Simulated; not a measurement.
# MgHSe (doublet): correlated methods under varied settings at a displaced geometry (v2)

What do other methods and options give for MgHSe (doublet) at this geometry, and how long do they take?

Program: an electronic-structure code, Gaussian basis. Level of theory: the settings change from run to run. These are calculated values, not measurements.

34 further runs of the same task are left out: 14 for a known fault of the program, 7 that didn't finish, 13 set aside as unsound or not needed. Runs told in other sessions of the task aren't counted.

### 1 The system

The geometry is a PBE0/def2-TZVP stationary point (not a proven minimum) with its atoms shifted at random (size 0.100 Å). No spin-orbit coupling is included. The filled d shell of Se may be among the frozen orbitals whatever the setting's name suggests.

3 atoms, charge 0, spin multiplicity 2.

Atoms are counted from 1 here; the program's logs count them from 0.

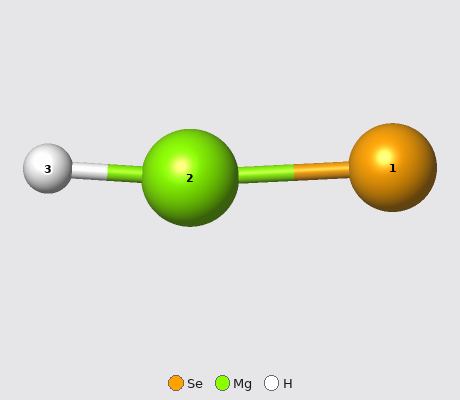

The geometry (selenium orange, magnesium green, hydrogen white); atoms are numbered from 1 in the order of the file.

Coordinates:

```
atom    x (Å)    y (Å)    z (Å)
 Se1   0.0844   0.0052   2.1826
 Mg2  -0.0805   0.0136  -0.2399
  H3  -0.0039  -0.0188  -1.9427
```

### 2 BCCD(T) on ROHF/STO-3G

in.yaml reads:

```yaml
crystal:
  periodic: [false, false, false]
  atoms:
    - {symbol: Se, position_ang: [0.084376, 0.005225, 2.182598]}
    - {symbol: Mg, position_ang: [-0.080498, 0.013599, -0.239909]}
    - {symbol: H, position_ang: [-0.003878, -0.018825, -1.942689]}
basis:
  gaussian: {orbitals: STO-3G}
magnetization: {spin_polarized: false, initial_magnetization: 1}
correlation: {method: bccd_t, electrons: all}
```

Started as:

```sh
$ dft run in.yaml --threads 1 --pin off --events-out ev --progress --plain --max-ram 2393MiB
```

What it wrote, shortened:

```text
Functional definition: HF
  name "HF"
  cite "Fock, Z. Phys. 61, 126 (1930) doi:10.1007/BF01340294"
  parent pbe
[...]
268 factors; integrals over basis functions are off by at most 3.0e-4 eV
[...]
mean field -69967.54593363 eV, -2571.2598873550 hartree, gradient 2.3e-9 eV, S^2 0.750000; 9 other end points of the search recorded, 0 dependent functions left out
[...]
determinant -69967.54593363 eV, -2571.2598873550 hartree, with singles and doubles -69968.89036170 eV, -2571.3092941750 hartree
determinant -69967.54540052 eV, -2571.2598677633 hartree, with singles and doubles -69968.88985583 eV, -2571.3092755849 hartree
determinant -69965.65261584 eV, -2571.1903092096 hartree, with singles and doubles -69966.99278945 eV, -2571.2395596814 hartree
determinant -69967.54593363 eV, -2571.2598873550 hartree, with singles and doubles -69968.89056312 eV, -2571.3093015773 hartree
determinant -69967.54540052 eV, -2571.2598677633 hartree, with singles and doubles -69968.89005679 eV, -2571.3092829700 hartree
reference -69967.54593363 eV, -2571.2598873550 hartree; 24, 23 occupied and 4, 5 virtual orbitals, 268 factors
second order -1.07772905 eV of doubles, -0.00656152 eV of singles
cycle   1  -1.34435711 eV  change    2.7e-4 eV  update   4.3e-3
[...]
cycle   6  -1.34198828 eV  change   -1.7e-5 eV  update   1.9e-5
perturbative correction -0.03901964 eV, -0.0014339454 hartree
Total energy: -69968.92694155 eV, -2571.3106384600 hartree
```

Run time: 6 s. Hardware: 1 thread of Arm Neoverse N1, shared host.

From the report: correlation -1.3810 eV; largest double amplitude 0.08.

### 3 HF (UHF)/def2-SVP

in.yaml: that of step 2 with these lines changed.

```diff
@@ -7,4 +7,5 @@
 basis:
-  gaussian: {orbitals: STO-3G}
-magnetization: {spin_polarized: false, initial_magnetization: 1}
-correlation: {method: bccd_t, electrons: all}
+  gaussian: {orbitals: def2-SVP}
+magnetization: {spin_polarized: true, initial_magnetization: 1}
+hamiltonian: {xc: hf}
+output: {orbitals: {seedname: orbitals}}
```

Launched as before.

What it wrote, shortened:

```text
Functional definition: HF
  name "HF"
  cite "Fock, Z. Phys. 61, 126 (1930) doi:10.1007/BF01340294"
  parent pbe
[...]
502 factors; integrals over basis functions are off by at most 6.4e-4 eV
[...]
mean field -70741.08398879 eV, -2599.6868865592 hartree, gradient 4.1e-6 eV, S^2 0.757476; 6 other end points of the search recorded, 0 dependent functions left out
reference -70741.08398879 eV, -2599.6868865592 hartree; 24, 23 occupied and 31, 32 virtual orbitals, 502 factors
Total energy: -70741.08398879 eV, -2599.6868865592 hartree
```

Run time: 9 s. Hardware: 1 thread of Arm Neoverse N1, shared host.

From the report: ⟨S²⟩ of the determinant 0.757 (pure doublet: 0.75).

### 4 MRCISD+Q(1,5)/cc-pVDZ

in.yaml reads:

```yaml
crystal:
  periodic: [false, false, false]
  atoms:
    - {symbol: Se, position_ang: [0.084376, 0.005225, 2.182598]}
    - {symbol: Mg, position_ang: [-0.080498, 0.013599, -0.239909]}
    - {symbol: H, position_ang: [-0.003878, -0.018825, -1.942689]}
basis:
  gaussian: {orbitals: cc-pVDZ}
magnetization: {spin_polarized: false, initial_magnetization: 1}
correlation: {method: fic_mrcisd_q, electrons: outside_noble_gas, active_space: {window: {electrons: 1, orbitals: 5}, states: [{multiplicity: 2, weights: [1, 1]}], root: 0}}
```

Same command.

What it wrote, shortened:

```text
Functional definition: HF
  name "HF"
  cite "Fock, Z. Phys. 61, 126 (1930) doi:10.1007/BF01340294"
  parent pbe
[...]
936 factors; integrals over basis functions are off by at most 1.7e-7 eV
[...]
mean field -70750.20409717 eV, -2600.0220443601 hartree, gradient 5.2e-6 eV, S^2 0.750000; 10 other end points of the search recorded, 0 dependent functions left out
reference -70750.20409717 eV, -2600.0220443601 hartree; 24, 23 occupied and 26, 27 virtual orbitals, 936 factors
state -70750.02659538 eV, -2600.0155212898 hartree
state -70743.93215478 eV, -2599.7915547286 hartree
contracted CI cycle   1: correlation 0.00000000 eV, 0.0000000000 hartree, residual 1.43e1 eV
contracted CI cycle   2: correlation -3.84599834 eV, -0.1413378321 hartree, residual 1.98e0 eV
contracted CI cycle   3: correlation -3.94170581 eV, -0.1448550166 hartree, residual 4.19e-1 eV
contracted CI cycle   4: correlation -3.94669165 eV, -0.1450382430 hartree, residual 1.16e-1 eV
[...]
contracted CI cycle  27: correlation -4.08855722 eV, -0.1502517064 hartree, residual 3.92e-4 eV
contracted CI cycle  28: correlation -4.08855722 eV, -0.1502517066 hartree, residual 2.28e-4 eV
contracted CI cycle  29: correlation -4.08855723 eV, -0.1502517067 hartree, residual 1.46e-4 eV
contracted CI cycle  30: correlation -4.08855723 eV, -0.1502517068 hartree, residual 1.53e-4 eV
contracted CI cycle  31: correlation -4.08855733 eV, -0.1502517107 hartree, residual 1.04e-2 eV
contracted CI cycle  32: correlation -4.08855722 eV, -0.1502517066 hartree, residual 1.58e-4 eV
contracted CI cycle  33: correlation -4.08855722 eV, -0.1502517067 hartree, residual 7.87e-5 eV
contracted CI cycle  34: correlation -4.08855722 eV, -0.1502517067 hartree, residual 4.55e-5 eV
state -70743.93215478 eV, -2599.7915547286 hartree; corrected -70748.57323643 eV, -2599.9621113336 hartree
WARN: 3 active orbitals are nearly empty or full. The corrections depend on them more than the energy does, and are more stable in an active space without them
Total energy: -70754.34801240 eV, -2600.1743304360 hartree
```

Wall time 16 s (1 thread of Arm Neoverse N1, shared host).

From the report: 4 determinants; active occupations (of the averaged states) 0.50, 0.50, 0.00, 0.00, 0.00. The report marks this result as in doubt.

### 5 MP2 on ROHF/cc-pVDZ

in.yaml: that of step 4 with these lines changed.

```diff
@@ -9,2 +9,2 @@
 magnetization: {spin_polarized: false, initial_magnetization: 1}
-correlation: {method: fic_mrcisd_q, electrons: outside_noble_gas, active_space: {window: {electrons: 1, orbitals: 5}, states: [{multiplicity: 2, weights: [1, 1]}], root: 0}}
+correlation: {method: mp2, electrons: outside_noble_gas}
```

Same command.

What it wrote, shortened:

```text
Functional definition: HF
  name "HF"
  cite "Fock, Z. Phys. 61, 126 (1930) doi:10.1007/BF01340294"
  parent pbe
[...]
532 factors; integrals over basis functions are off by at most 9.6e-4 eV
[...]
mean field -70750.20403382 eV, -2600.0220420323 hartree, gradient 7.9e-11 eV, S^2 0.750000; 10 other end points of the search recorded, 0 dependent functions left out
[...]
19 core orbitals not correlated: weight in the atoms' cores, before any rotation towards them, 1.000 or more for the frozen orbitals, at most 0.000 for the correlated occupied ones
reference -70750.20403382 eV, -2600.0220420323 hartree; 5, 4 occupied and 26, 27 virtual orbitals, 532 factors
second order -3.35090768 eV of doubles, -0.05796731 eV of singles
Total energy: -70753.61290881 eV, -2600.1473158774 hartree
```

Wall time 12 s (1 thread of Arm Neoverse N1, shared host).

### 6 MRCISD+Q(relaxed)(1,2)/cc-pVDZ

in.yaml: that of step 5 with these lines changed.

```diff
@@ -7,4 +7,4 @@
 basis:
-  gaussian: {orbitals: cc-pVDZ}
+  gaussian: {orbitals: cc-pVDZ, fitting: {mean_field: def2-universal-jkfit}}
 magnetization: {spin_polarized: false, initial_magnetization: 1}
-correlation: {method: mp2, electrons: outside_noble_gas}
+correlation: {method: fic_mrcisd_q_relaxed, electrons: outside_noble_gas, active_space: {window: {electrons: 1, orbitals: 2}}}
```

Same command.

What it wrote, shortened:

```text
Functional definition: HF
  name "HF"
  cite "Fock, Z. Phys. 61, 126 (1930) doi:10.1007/BF01340294"
  parent pbe
[...]
396 factors; integrals over basis functions are off by at most 4.7e-1 eV
[...]
mean field -70750.20430595 eV, -2600.0220520328 hartree, gradient 1.4e-6 eV, S^2 0.750000; 10 other end points of the search recorded, 0 dependent functions left out
reference -70750.20430595 eV, -2600.0220520328 hartree; 24, 23 occupied and 26, 27 virtual orbitals, 396 factors
state -70750.20430595 eV, -2600.0220520328 hartree
contracted CI cycle   1: correlation 0.00000000 eV, 0.0000000000 hartree, residual 1.41e1 eV
contracted CI cycle   2: correlation -3.72880638 eV, -0.1370311069 hartree, residual 1.77e0 eV
contracted CI cycle   3: correlation -3.80515911 eV, -0.1398370182 hartree, residual 4.44e-1 eV
contracted CI cycle   4: correlation -3.81000595 eV, -0.1400151361 hartree, residual 1.23e-1 eV
contracted CI cycle   5: correlation -3.81048487 eV, -0.1400327360 hartree, residual 3.95e-2 eV
contracted CI cycle   6: correlation -3.81053263 eV, -0.1400344913 hartree, residual 1.24e-2 eV
contracted CI cycle   7: correlation -3.81053692 eV, -0.1400346489 hartree, residual 3.94e-3 eV
contracted CI cycle   8: correlation -3.81053742 eV, -0.1400346672 hartree, residual 1.35e-3 eV
state -70750.20430595 eV, -2600.0220520328 hartree; corrected -70754.33774672 eV, -2600.1739531793 hartree
WARN: 1 active orbitals are nearly empty or full. The corrections depend on them more than the energy does, and are more stable in an active space without them
Total energy: -70754.33774672 eV, -2600.1739531793 hartree
```

It took 13 s on 1 thread of Arm Neoverse N1, shared host.

From the report: 2 determinants; active occupations 1.00, 0.00. The report marks this result as in doubt.

### 7 CISD/cc-pVDZ

in.yaml reads:

```yaml
crystal:
  periodic: [false, false, false]
  atoms:
    - {symbol: Se, position_ang: [0.084376, 0.005225, 2.182598]}
    - {symbol: Mg, position_ang: [-0.080498, 0.013599, -0.239909]}
    - {symbol: H, position_ang: [-0.003878, -0.018825, -1.942689]}
basis:
  gaussian: {orbitals: cc-pVDZ}
magnetization: {spin_polarized: false, initial_magnetization: 1}
correlation: {active_space: {ras: {orbitals: [4, 1, 26], electrons: 9, max_holes: 2, max_particles: 2}, fixed_orbitals: true}}
accuracy: high
```

Launched as before.

What it wrote, shortened:

```text
Functional definition: HF
  name "HF"
  cite "Fock, Z. Phys. 61, 126 (1930) doi:10.1007/BF01340294"
  parent pbe
[...]
960 factors; integrals over basis functions are off by at most 4.6e-9 eV
[...]
mean field -70750.20409722 eV, -2600.0220443621 hartree, gradient 8.0e-8 eV, S^2 0.750000; 10 other end points of the search recorded, 0 dependent functions left out
reference -70750.20409722 eV, -2600.0220443621 hartree; 24, 23 occupied and 26, 27 virtual orbitals, 960 factors
state -70754.02026136 eV, -2600.1622858075 hartree
Total energy: -70754.02026136 eV, -2600.1622858075 hartree
```

It took 10 s on 1 thread of Arm Neoverse N1, shared host.

From the report: 14,913 determinants.

### 8 CCSD(T) on ROHF/cc-pVDZ

in.yaml: that of step 7 with these lines changed.

```diff
@@ -9,3 +9,4 @@
 magnetization: {spin_polarized: false, initial_magnetization: 1}
-correlation: {active_space: {ras: {orbitals: [4, 1, 26], electrons: 9, max_holes: 2, max_particles: 2}, fixed_orbitals: true}}
+correlation: {method: ccsd_t, electrons: valence}
 accuracy: high
+output: {forces: true}
```

Launched as before.

What it wrote, shortened:

```text
Functional definition: HF
  name "HF"
  cite "Fock, Z. Phys. 61, 126 (1930) doi:10.1007/BF01340294"
  parent pbe
[...]
960 factors; integrals over basis functions are off by at most 4.6e-9 eV
[...]
mean field -70750.20409722 eV, -2600.0220443621 hartree, gradient 8.0e-8 eV, S^2 0.750000; 12 other end points of the search recorded, 0 dependent functions left out
[...]
determinant -70750.20409722 eV, -2600.0220443621 hartree, with singles and doubles -70754.74371890 eV, -2600.1888723818 hartree
determinant -70750.20350266 eV, -2600.0220225125 hartree, with singles and doubles -70754.74318333 eV, -2600.1888527000 hartree
determinant -70748.94727564 eV, -2599.9758570210 hartree, with singles and doubles -70753.56090841 eV, -2600.1454048982 hartree
determinant -70750.20409722 eV, -2600.0220443621 hartree, with singles and doubles -70754.74369402 eV, -2600.1888714675 hartree
determinant -70750.20350266 eV, -2600.0220225125 hartree, with singles and doubles -70754.74316637 eV, -2600.1888520767 hartree
[...]
10 core orbitals not correlated: weight in the atoms' cores, before any rotation towards them, 1.000 or more for the frozen orbitals, at most 0.000 for the correlated occupied ones
reference -70750.20409722 eV, -2600.0220443621 hartree; 14, 13 occupied and 26, 27 virtual orbitals, 960 factors
second order -3.88767164 eV of doubles, -0.06004700 eV of singles
cycle   1  -4.53960030 eV  change   -3.5e-6 eV  update   2.6e-6
[...]
cycle  16  -4.53960227 eV  change  -2.2e-10 eV  update   1.5e-9
perturbative correction -0.09253861 eV, -0.0034007311 hartree
[...]
Total energy: -70754.83623810 eV, -2600.1922723995 hartree
Atom 0 at     0.084376     0.005225     2.182598 Å, force    -0.029298     0.007514     0.166888 eV/Å
Atom 1 at    -0.080498     0.013599    -0.239909 Å, force     0.089198    -0.019896    -0.212637 eV/Å
Atom 2 at    -0.003878    -0.018825    -1.942689 Å, force    -0.059899     0.012382     0.045749 eV/Å
Dipole moment:    -0.104429     0.018972    -0.179379 e Å
```

Wall time 77 s (1 thread of Arm Neoverse N1, shared host); peak memory 0.3 GiB.

From the report: correlation -4.6321 eV; T1 0.009; largest double amplitude 0.03.

### 9 CCSD(T) on ROHF/cc-pVDZ

in.yaml: that of step 8 with these lines changed.

```diff
@@ -9,4 +9,3 @@
 magnetization: {spin_polarized: false, initial_magnetization: 1}
-correlation: {method: ccsd_t, electrons: valence}
+correlation: {method: ccsd_t, electrons: all}
 accuracy: high
-output: {forces: true}
```

Launched as before.

What it wrote, shortened:

```text
Functional definition: HF
  name "HF"
  cite "Fock, Z. Phys. 61, 126 (1930) doi:10.1007/BF01340294"
  parent pbe
[...]
960 factors; integrals over basis functions are off by at most 4.6e-9 eV
[...]
mean field -70750.20409722 eV, -2600.0220443621 hartree, gradient 8.0e-8 eV, S^2 0.750000; 12 other end points of the search recorded, 0 dependent functions left out
[...]
determinant -70750.20409722 eV, -2600.0220443621 hartree, with singles and doubles -70754.96431925 eV, -2600.1969792949 hartree
determinant -70750.20350266 eV, -2600.0220225125 hartree, with singles and doubles -70754.96378264 eV, -2600.1969595750 hartree
determinant -70748.94727564 eV, -2599.9758570210 hartree, with singles and doubles -70753.78178278 eV, -2600.1535218814 hartree
determinant -70750.20409722 eV, -2600.0220443621 hartree, with singles and doubles -70754.96418287 eV, -2600.1969742833 hartree
determinant -70750.20350266 eV, -2600.0220225125 hartree, with singles and doubles -70754.96365298 eV, -2600.1969548103 hartree
[...]
reference -70750.20409722 eV, -2600.0220443621 hartree; 24, 23 occupied and 26, 27 virtual orbitals, 960 factors
second order -4.13526876 eV of doubles, -0.06013201 eV of singles
cycle   1  -4.76008756 eV  change   -1.9e-6 eV  update   2.5e-6
[...]
cycle  15  -4.76008920 eV  change   5.5e-10 eV  update   3.1e-9
perturbative correction -0.10451988 eV, -0.0038410348 hartree
Total energy: -70755.06870630 eV, -2600.2008154483 hartree
```

It took 87 s on 1 thread of Arm Neoverse N1, shared host; peak memory 0.34 GiB.

From the report: correlation -4.8646 eV; T1 0.007; largest double amplitude 0.03.

### 10 CISD/cc-pVDZ

in.yaml: that of step 9 with these lines changed.

```diff
@@ -9,3 +9,4 @@
 magnetization: {spin_polarized: false, initial_magnetization: 1}
-correlation: {method: ccsd_t, electrons: all}
-accuracy: high
+correlation: {active_space: {ras: {orbitals: [13, 1, 26], electrons: 27, max_holes: 2, max_particles: 2}, fixed_orbitals: true}}
+scf: {lower_state_search: full}
+output: {forces: true}
```

Launched as before.

What it wrote, shortened:

```text
Functional definition: HF
  name "HF"
  cite "Fock, Z. Phys. 61, 126 (1930) doi:10.1007/BF01340294"
  parent pbe
[...]
532 factors; integrals over basis functions are off by at most 9.6e-4 eV
[...]
mean field -70750.20403382 eV, -2600.0220420323 hartree, gradient 7.9e-11 eV, S^2 0.750000; 13 other end points of the search recorded, 0 dependent functions left out
reference -70750.20403382 eV, -2600.0220420323 hartree; 24, 23 occupied and 26, 27 virtual orbitals, 532 factors
state -70754.47122965 eV, -2600.1788585865 hartree
[...]
Total energy: -70754.47122965 eV, -2600.1788585865 hartree
Atom 0 at     0.084376     0.005225     2.182598 Å, force    -0.033071     0.007937     0.134349 eV/Å
Atom 1 at    -0.080498     0.013599    -0.239909 Å, force     0.097228    -0.021623    -0.225426 eV/Å
Atom 2 at    -0.003878    -0.018825    -1.942689 Å, force    -0.064157     0.013686     0.091077 eV/Å
Dipole moment:    -0.109058     0.019668    -0.201773 e Å
```

Wall time 82 s (1 thread of Arm Neoverse N1, shared host).

From the report: 149,358 determinants.

### 11 All runs side by side

Where basis and cores are those of an earlier UCCSDT(Q)/cc-pVDZ run (-70754.3455 eV), and the records show the same count of frozen orbitals and kind of state, the miss against it is given; a blank cell means that this couldn't be shown. † marks a result that the program doubts.

```
                                              level         correlated  functions  energy (eV)  from UCCSDT(Q) (meV)  time
                             BCCD(T) on ROHF/STO-3G                all         28  -69968.9269                         6 s
                                  HF (UHF)/def2-SVP                            55  -70741.0840                         9 s
MRCISD+Q(1,5)/cc-pVDZ (lowest root of an average) †  outside noble gas         50  -70754.3480                        16 s
                                MP2 on ROHF/cc-pVDZ  outside noble gas         50  -70753.6129                 732.6  12 s
                   MRCISD+Q(relaxed)(1,2)/cc-pVDZ †  outside noble gas         50  -70754.3377                   7.8  13 s
                                       CISD/cc-pVDZ  outside noble gas         50  -70754.0203                 325.3  10 s
                            CCSD(T) on ROHF/cc-pVDZ            valence         50  -70754.8362                        77 s
                            CCSD(T) on ROHF/cc-pVDZ                all         50  -70755.0687                        87 s
                                       CISD/cc-pVDZ            valence         50  -70754.4712                        82 s
```

### 12 Outcome

| quantity | value |
| --- | --- |
| runs | 9 |
| quickest | BCCD(T) on ROHF/STO-3G, 6 s |
| slowest | CCSD(T) on ROHF/cc-pVDZ, 87 s |

**Reading.** Total energies in different bases, with other cores or another treatment of relativity can't be set against each other. «valence» and «outside noble gas» are the program's key words; the logs give how many orbitals each freezes, and for Ga to Kr the 3d shell needn't follow the word's plain sense. CCSD(T) on ROHF/cc-pVDZ took 14 times as long as BCCD(T) on ROHF/STO-3G; the jobs differ in more than the method. Among the correlated runs with a miss given, it spans +8 to +733 meV.
